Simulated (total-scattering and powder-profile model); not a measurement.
# G(r) of Rb₂CrBr₂Cl₂ with X-rays and with neutrons

Rb₂CrBr₂Cl₂ (space group I4/mmm, No. 139); a = 5.082 Å and c = 17.163 Å (computed by DFT). Both functions were computed from this structure, cut at Q = 18 Å⁻¹.

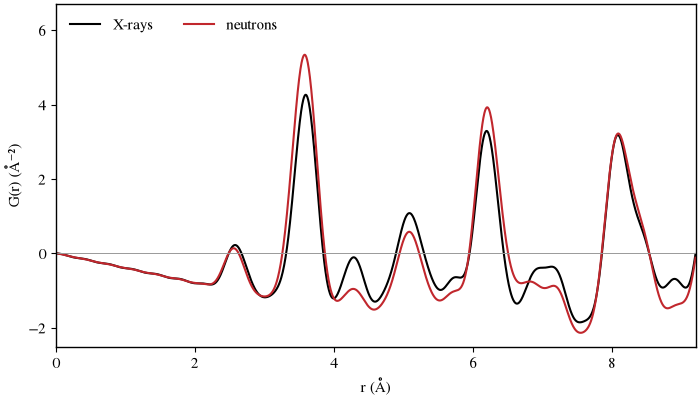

Every pair of atoms contributes at the same distance to both curves, but not with the same weight, since it counts by the product of what both atoms scatter. Cl–Cl pairs, nearest at 3.59 Å, have a weight of 0.35 with X-rays and 1.76 with neutrons (1 would be a pair of average scatterers). X-rays weigh atoms by their electrons (Rb 37, Br 35, Cr 24 and Cl 17), neutrons by nuclear scattering lengths (Rb 7.1 fm, Br 6.8 fm, Cr 3.6 fm and Cl 9.6 fm). Whether Rb₂CrBr₂Cl₂ takes this structure at room conditions isn't tested here.
